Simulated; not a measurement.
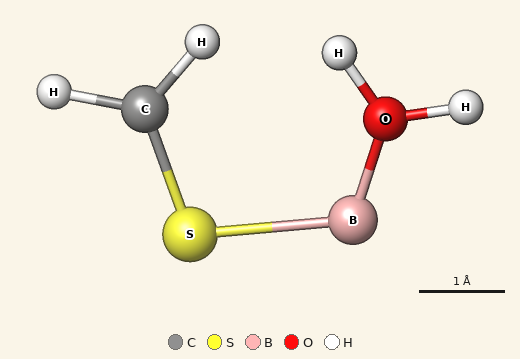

The input geometry (ball-and-stick view, seen at a tilt). Bond lengths as drawn: B–O 1.31 Å, B–S 1.94 Å, C–H 1.09 Å, C–S 1.61 Å and H–O 0.97 Å.

**Geometry relaxation of CH$_{4}$BOS (charge +1) (part 1 of 2)**

- system: CH$_{4}$BOS, charge +1
- method: RKS PBE-D4/def2-SVP

Figures and captions count atoms from 1; the log counts them from 0 in places.

## What the program printed
```
Functional definition: PBE
  name "PBE"
  cite "Perdew, Burke & Ernzerhof, Phys. Rev. Lett. 77, 3865 (1996) doi:10.1103/PhysRevLett.77.3865"
  parent pbe
  parameter kappa = 0.804
  parameter beta = 0.06672455060314922
  exchange = pbe_x(kappa = kappa, mu = beta*pi^2/3)
  correlation = pbe_c(beta = beta)
892 factors; their error is unknown
mean field evaluation 1: about -14605.9172 eV, gradient 1.0e2 eV
mean field evaluation 2: about -14443.1289 eV, gradient 2.0e2 eV
mean field evaluation 4: about -14607.2556 eV, gradient 8.9e1 eV
mean field evaluation 8: about -14623.0816 eV, gradient 3.9e1 eV
mean field evaluation 16: about -14633.2721 eV, gradient 6.5e-5 eV
mean field -14633.27209564 eV, -537.7628307268 hartree, gradient 2.2e-5 eV, S^2 0.000000; 1 other end points of the search recorded, 0 dependent functions left out
the calculation of the forces begins
reference -14633.27212385 eV, -537.7628317636 hartree; 19, 19 occupied and 61, 61 virtual orbitals, 892 factors
relax step   1: F+E_penalty+E_count = -14633.41185666 eV  Δ(F+E_penalty+E_count) = +0.000e0 eV  max|allowed force component| = 4.355e0 eV/Å  Δτ_max = 0.0000 Å  (95 SCF iters, accepted)
these checks for a lower state are left out or cut short: starts, cluster_reference, orbital_swaps, neighbouring_geometries, increment
892 factors; their error is unknown
mean field evaluation 32: about -14634.0309 eV, gradient 9.2e-2 eV
mean field -14634.03093158 eV, -537.7907174330 hartree, gradient 1.0e-5 eV, S^2 0.000000; 1 other end points of the search recorded, 0 dependent functions left out
[... from here on the field's lines of each further geometry are left out, up to the last ...]
relax step   2: F+E_penalty+E_count = -14634.16930684 eV  Δ(F+E_penalty+E_count) = -7.575e-1 eV  max|allowed force component| = 2.319e0 eV/Å  Δτ_max = 0.1948 Å  (54 SCF iters, accepted)
relax step   3: F+E_penalty+E_count = -14634.35036597 eV  Δ(F+E_penalty+E_count) = -1.811e-1 eV  max|allowed force component| = 1.373e0 eV/Å  Δτ_max = 0.1954 Å  (36 SCF iters, accepted)
relax step   4: F+E_penalty+E_count = -14634.48259280 eV  Δ(F+E_penalty+E_count) = -1.322e-1 eV  max|allowed force component| = 9.339e-1 eV/Å  Δτ_max = 0.1997 Å  (32 SCF iters, accepted)
relax step   5: F+E_penalty+E_count = -14634.61868562 eV  Δ(F+E_penalty+E_count) = -1.361e-1 eV  max|allowed force component| = 3.732e-1 eV/Å  Δτ_max = 0.2000 Å  (31 SCF iters, accepted)
relax step   6: F+E_penalty+E_count = -14634.65306650 eV  Δ(F+E_penalty+E_count) = -3.438e-2 eV  max|allowed force component| = 4.585e-1 eV/Å  Δτ_max = 0.1955 Å  (32 SCF iters, accepted)
relax step   7: F+E_penalty+E_count = -14634.66898841 eV  Δ(F+E_penalty+E_count) = -1.592e-2 eV  max|allowed force component| = 3.291e-1 eV/Å  Δτ_max = 0.1537 Å  (31 SCF iters, accepted)
relax step   8: F+E_penalty+E_count = -14634.67997138 eV  Δ(F+E_penalty+E_count) = -1.098e-2 eV  max|allowed force component| = 1.577e-1 eV/Å  Δτ_max = 0.0694 Å  (30 SCF iters, accepted)
relax step   9: F+E_penalty+E_count = -14634.67843016 eV  Δ(F+E_penalty+E_count) = +1.541e-3 eV  max|allowed force component| = 2.530e-1 eV/Å  Δτ_max = 0.1510 Å  (31 SCF iters, rejected (line search))
relax step  10: F+E_penalty+E_count = -14634.68781336 eV  Δ(F+E_penalty+E_count) = -7.842e-3 eV  max|allowed force component| = 9.684e-2 eV/Å  Δτ_max = 0.0731 Å  (31 SCF iters, accepted)
relax step  11: F+E_penalty+E_count = -14634.69085866 eV  Δ(F+E_penalty+E_count) = -3.045e-3 eV  max|allowed force component| = 1.249e-1 eV/Å  Δτ_max = 0.0834 Å  (31 SCF iters, accepted)
relax step  12: F+E_penalty+E_count = -14634.69325554 eV  Δ(F+E_penalty+E_count) = -2.397e-3 eV  max|allowed force component| = 1.720e-1 eV/Å  Δτ_max = 0.0761 Å  (32 SCF iters, accepted)
relax step  13: F+E_penalty+E_count = -14634.69488816 eV  Δ(F+E_penalty+E_count) = -1.633e-3 eV  max|allowed force component| = 2.222e-1 eV/Å  Δτ_max = 0.0665 Å  (30 SCF iters, accepted)
relax step  14: F+E_penalty+E_count = -14634.69674284 eV  Δ(F+E_penalty+E_count) = -1.855e-3 eV  max|allowed force component| = 2.246e-1 eV/Å  Δτ_max = 0.0852 Å  (32 SCF iters, accepted)
relax step  15: F+E_penalty+E_count = -14634.69844821 eV  Δ(F+E_penalty+E_count) = -1.705e-3 eV  max|allowed force component| = 2.434e-1 eV/Å  Δτ_max = 0.0594 Å  (30 SCF iters, accepted)
relax step  16: F+E_penalty+E_count = -14634.69963308 eV  Δ(F+E_penalty+E_count) = -1.185e-3 eV  max|allowed force component| = 2.520e-1 eV/Å  Δτ_max = 0.0913 Å  (29 SCF iters, accepted)
relax step  17: F+E_penalty+E_count = -14634.70064116 eV  Δ(F+E_penalty+E_count) = -1.008e-3 eV  max|allowed force component| = 2.169e-1 eV/Å  Δτ_max = 0.0302 Å  (30 SCF iters, accepted)
relax step  18: F+E_penalty+E_count = -14634.69976035 eV  Δ(F+E_penalty+E_count) = +8.808e-4 eV  max|allowed force component| = 3.106e-1 eV/Å  Δτ_max = 0.0226 Å  (29 SCF iters, rejected (line search))
relax step  19: F+E_penalty+E_count = -14634.70253930 eV  Δ(F+E_penalty+E_count) = -1.898e-3 eV  max|allowed force component| = 5.608e-2 eV/Å  Δτ_max = 0.0110 Å  (30 SCF iters, accepted)
relax step  20: F+E_penalty+E_count = -14634.70302672 eV  Δ(F+E_penalty+E_count) = -4.874e-4 eV  max|allowed force component| = 3.562e-2 eV/Å  Δτ_max = 0.0499 Å  (30 SCF iters, accepted)
the calculation of the forces begins
reference -14634.57666622 eV, -537.8107728112 hartree; 19, 19 occupied and 61, 61 virtual orbitals, 892 factors
relax step  21: F+E_penalty+E_count = -14634.70319048 eV  Δ(F+E_penalty+E_count) = -1.638e-4 eV  max|allowed force component| = 2.274e-2 eV/Å  Δτ_max = 0.0152 Å  (30 SCF iters, accepted)
892 factors; their error is unknown
mean field evaluation 192: about -14634.5766 eV, gradient 2.7e-3 eV
```

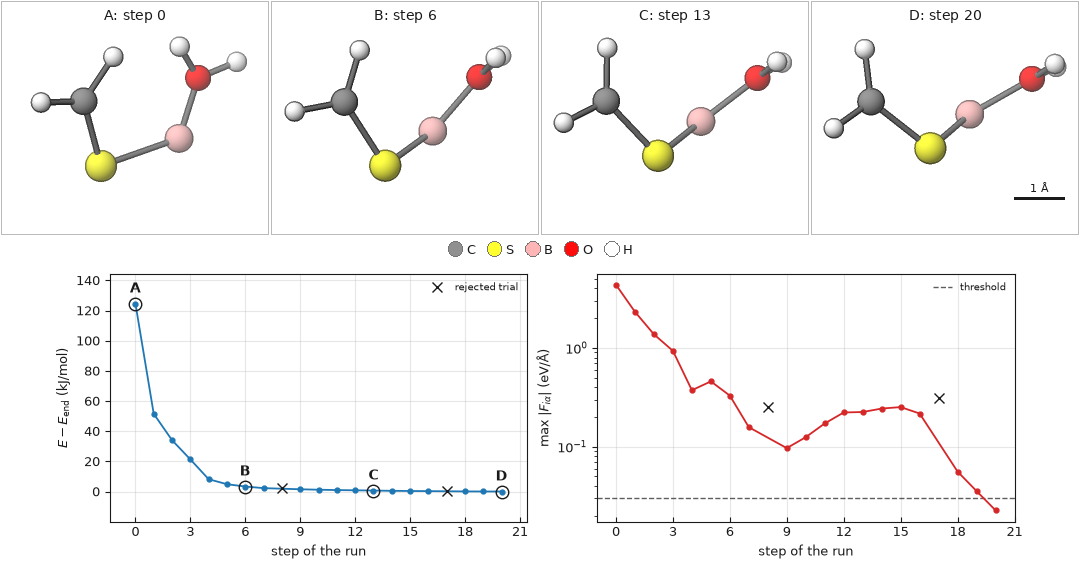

Frames of the relaxation (ball-and-stick view, seen at a tilt) above the curves, on which the letters mark them (the first geometry is step 0 here and step 1 in the log).

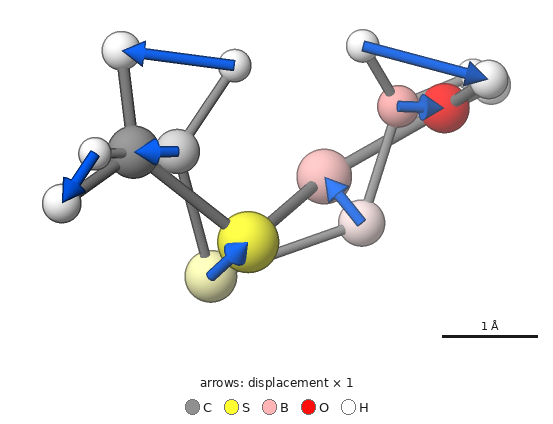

Start (faint) and end (solid) with the displacements as blue arrows, at true length (ball-and-stick view, seen at a tilt). The two geometries are laid on each other by the best rigid fit. Over 20 geometry steps the energy falls by 124.6 kJ/mol. Largest force component: 4.4 eV/Å at the start, 0.023 eV/Å at the end. The line search rejected the trial steps at points 8, 17 (counted from 0) and went back. The atom that moves furthest after the best rigid fit is H7 (1.37 Å). By element the largest moves are H 1.37 Å, S 0.69 Å, B 0.63 Å, O 0.52 Å, C 0.50 Å. Distances before and after: B3–O4 1.314 → 1.465 Å, S2–B3 1.944 → 1.823 Å, C1–S2 1.613 → 1.660 Å, O4–H7 0.970 → 1.000 Å. Among the angles that change: C1–S2–B3 102.2° → 114.5°, S2–B3–O4 114.3° → 118.5°, S2–C1–H6 118.7° → 115.1°. (Atoms are counted from 1 in the order of the input.)

```
mean field -14634.57663555 eV, -537.8107716840 hartree, gradient 1.1e-5 eV, S^2 0.000000; 2 other end points of the search recorded, 0 dependent functions left out
the calculation of the forces begins
reference -14634.57666622 eV, -537.8107728112 hartree; 19, 19 occupied and 61, 61 virtual orbitals, 892 factors
Total energy: -14634.70322115 eV, -537.8154236192 hartree
Atom 0 at    -1.284334     1.329361     1.002517 Å, force    -0.003731    -0.004888    -0.000658 eV/Å
Atom 1 at    -1.010958    -0.169376     0.343575 Å, force     0.008066    -0.012218     0.001827 eV/Å
Atom 2 at     0.367064    -0.231552    -0.848633 Å, force     0.022744     0.000649    -0.002412 eV/Å
Atom 3 at     1.675381    -0.695305    -0.379925 Å, force    -0.016962     0.002509    -0.008738 eV/Å
Atom 4 at    -0.553090     2.151153     0.985612 Å, force     0.003011     0.000585    -0.001461 eV/Å
Atom 5 at    -2.310733     1.500769     1.362532 Å, force    -0.009079     0.012373     0.005660 eV/Å
Atom 6 at     1.995893    -0.876097     0.549508 Å, force     0.002662     0.000048    -0.001221 eV/Å
Atom 7 at     2.371241    -0.858893    -1.062480 Å, force    -0.006713     0.000942     0.007002 eV/Å
Dipole moment:     1.229255    -0.206351     0.204968 e Å
```

## Trajectory as extended XYZ (Å, eV, eV/Å), 21 frames, from step=1 to step=21
```
8
Properties=species:S:1:pos:R:3:forces:R:3 step=1 energy=-14633.41186
C    -0.9227    0.9931    0.8885   -0.1194   0.8471   0.3143
S    -1.4278   -0.1548   -0.1265   -0.0905  -2.1197  -0.3967
B     0.2471   -0.8855   -0.7881   -4.3550  -1.6692  -2.8823
O     1.3206   -0.3158   -0.2889    2.7553   0.3872   0.7378
H     0.1351    1.1880    1.0534    0.5932   0.3824   0.6572
H    -1.6652    1.5849    1.4192   -0.1771   0.8020   0.0094
H     1.3831    0.3829    0.3810    0.3475   1.6071   1.9804
H     2.1802   -0.6428   -0.5859    1.0461  -0.2369  -0.4201
8
Properties=species:S:1:pos:R:3:forces:R:3 step=2 energy=-14634.16931
C    -0.9399    1.0378    0.8636   -0.0294  -0.4227   0.1703
S    -1.4176   -0.2956    0.0078    0.3765  -0.4227  -0.1552
B     0.2178   -0.8325   -0.9349   -2.3192  -0.1409  -0.6861
O     1.3404   -0.3578   -0.2727    1.7875   0.2086   0.4303
H     0.1224    1.1958    1.1468   -0.0124   0.3702   0.0600
H    -1.6931    1.6940    1.3276   -0.0018   0.2923  -0.2780
H     1.4067    0.3114    0.4810    0.0955  -0.0595   0.4485
H     2.2139   -0.6031   -0.6665    0.1033   0.1747   0.0103
8
Properties=species:S:1:pos:R:3:forces:R:3 step=3 energy=-14634.35037
C    -0.9691    0.9737    0.9620    0.1258   0.8486  -0.3455
S    -1.4179   -0.3695    0.0834    0.6417  -0.1591  -0.2172
B     0.1825   -0.7448   -0.9956   -1.3731   0.2050   0.4398
O     1.3693   -0.3869   -0.2647    1.2290   0.2859   0.2438
H     0.1117    1.2782    1.1071   -0.7289  -0.0974   0.0873
H    -1.7239    1.7793    1.2111    0.4961  -0.6788  -0.0776
H     1.4671    0.1706    0.6023    0.0153  -0.6814  -0.5449
H     2.2308   -0.5506   -0.7528   -0.4059   0.2771   0.4143
8
Properties=species:S:1:pos:R:3:forces:R:3 step=4 energy=-14634.48259
C    -0.9840    1.0401    0.8882    0.0918   0.2099   0.4091
S    -1.3993   -0.3931    0.1392    0.6679   0.1427  -0.3848
B     0.1605   -0.7177   -0.9677   -0.9339   0.1539   0.4770
O     1.3994   -0.4012   -0.2790    0.6367   0.2899   0.5329
H     0.0758    1.3368    1.1160   -0.5051  -0.0117  -0.2165
H    -1.7709    1.7737    1.2040    0.3001  -0.4011  -0.2987
H     1.5337   -0.0037    0.6733    0.0230  -0.5200  -0.9030
H     2.2352   -0.4849   -0.8214   -0.2805   0.1364   0.3840
8
Properties=species:S:1:pos:R:3:forces:R:3 step=5 energy=-14634.61869
C    -1.0183    1.0604    0.9205    0.2924   0.2918   0.2470
S    -1.3623   -0.3658    0.1413   -0.0830  -0.3732  -0.1788
B     0.1255   -0.6604   -0.9147   -0.0680   0.1741   0.2042
O     1.4262   -0.4144   -0.2780    0.2827  -0.0329  -0.0702
H     0.0191    1.4116    1.0861   -0.1935   0.1079  -0.0107
H    -1.8410    1.7498    1.1803   -0.0108  -0.0325  -0.1049
H     1.6690   -0.1507    0.6642   -0.1739  -0.1381  -0.0434
H     2.2324   -0.4804   -0.8470   -0.0459   0.0030  -0.0432
8
Properties=species:S:1:pos:R:3:forces:R:3 step=6 energy=-14634.65307
C    -1.0497    1.0798    0.9601    0.2265   0.2700  -0.0154
S    -1.3318   -0.3754    0.1954   -0.0562  -0.1999  -0.1514
B     0.1263   -0.5911   -0.8972    0.1205   0.0353   0.2551
O     1.4611   -0.4447   -0.2903    0.2294   0.0446   0.2699
H    -0.0382    1.5135    1.0601   -0.1031   0.0262   0.0496
H    -1.9063    1.7502    1.1387   -0.0827  -0.0495   0.0615
H     1.7443   -0.3304    0.6806   -0.2706  -0.0963  -0.4585
H     2.2448   -0.4520   -0.8946   -0.0638  -0.0303  -0.0108
```

Timing: the run behind this (8 atoms in its input) took 25 s on 2 threads of Arm Neoverse V2. The command was `dft run in.yaml --threads 2 --pin off --events-out ev --progress --plain --max-ram 4352MiB`. The host was shared, so the time is rough. The program was a development build.
